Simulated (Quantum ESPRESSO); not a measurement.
# VBrO seen along its three axes

VBrO, orthorhombic, space group Pmmn (No. 59), a = 3.423 Å, b = 3.863 Å and c = 9.088 Å. This is the relaxed structure, by PBE in Quantum ESPRESSO.

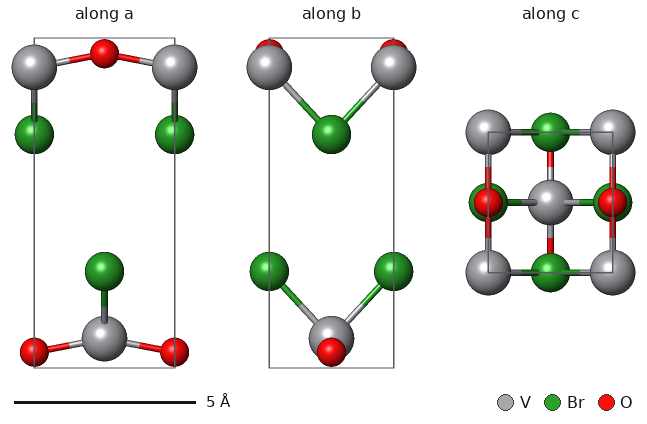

All three outlines are rectangles: b and c (3.86 by 9.09 Å) down a, a and c (3.42 by 9.09 Å) down b and a and b (3.42 by 3.86 Å) down c.

Atoms that lie behind one another merge in such a view: the 13 balls drawn show at 9 places down a, 9 places down b and 9 places down c.

Cost of the run (Quantum ESPRESSO's pw.x, cell relaxation, PBE, spin-polarised, VBrO, 6 atoms, k-mesh 6×6×4, cutoff 612.3 eV): 13 min of wall time on 8 MPI ranks of Arm Neoverse V2, shared host.

[This study's Quantum ESPRESSO runs used version 7.5.]
